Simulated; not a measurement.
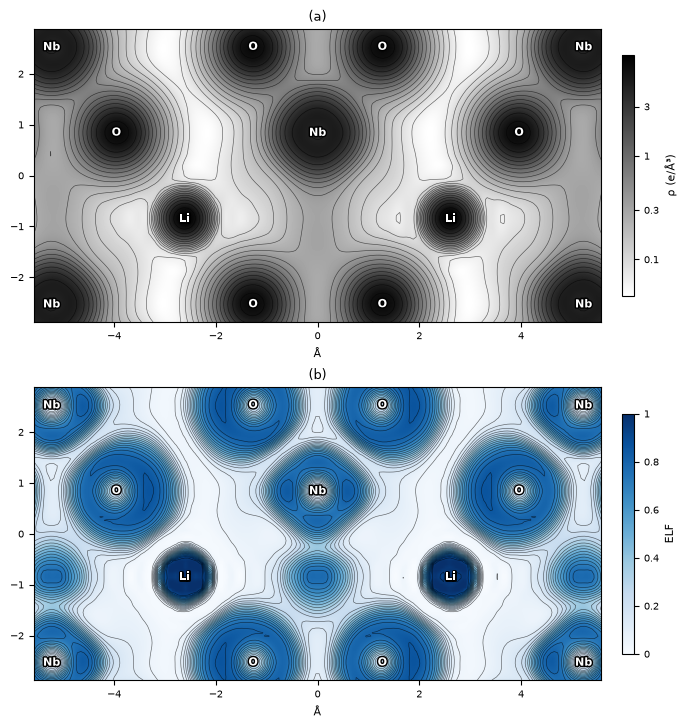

*LiNbO$_{2}$. (a) valence charge density (pseudo); (b) ELF on the (110) plane of the conventional cell.*

Space group P6₃/mmc; not relaxed (largest force 1.0 eV/Å).

These are results of an electronic-structure code, Kohn-Sham DFT of a periodic cell, PBEsol, built-in PAW, not measurements.

The density is the valence pseudo-density of a PAW calculation; it isn't the true density close to the nuclei.

> Interpret the plot.

Atoms in the plane: Nb, O and Li.
Nb–O (2.11 Å): ρ is about 0.66 e/Å³ halfway; the ELF peaks at about 0.80 in the valence shell of O, 0.6 Å from its nucleus, and drops to about 0.20 between the two atoms (no shared electron pair shows on this line).
Li–O (2.16 Å): ρ is about 0.23 e/Å³ halfway; the ELF peaks at about 0.85 in the valence shell of O, 0.6 Å from its nucleus, and falls to about 0 next to Li (an ionic contact with no shared pair).
Between the atoms the lowest density in this plane is 0.04 e/Å³.
The ELF has a maximum of about 0.80 in the space between the atoms, on no atom or two-centre bond.
The features right at Nb and Li lie inside the PAW spheres, where the map follows smoothed inner orbitals and isn't to be read closely.

> Does the calculation make it a metal, or give it a gap?

It is gapped, with a Kohn–Sham gap of 1.6 eV on the k-point mesh, an upper bound to the gap of this method.

The PBEsol single point behind this (8 atoms in its input) took 1 s of wall time on 4 threads of Intel Xeon Platinum 8488C (Sapphire Rapids), with a peak memory of 0.49 GiB. The command was `dft run input.yaml --threads 4 --pin off --max-ram 11264MiB --backend cpu --events-out ev --progress --plain --runs-dir out`. The host was shared with other jobs. The program was a development build.
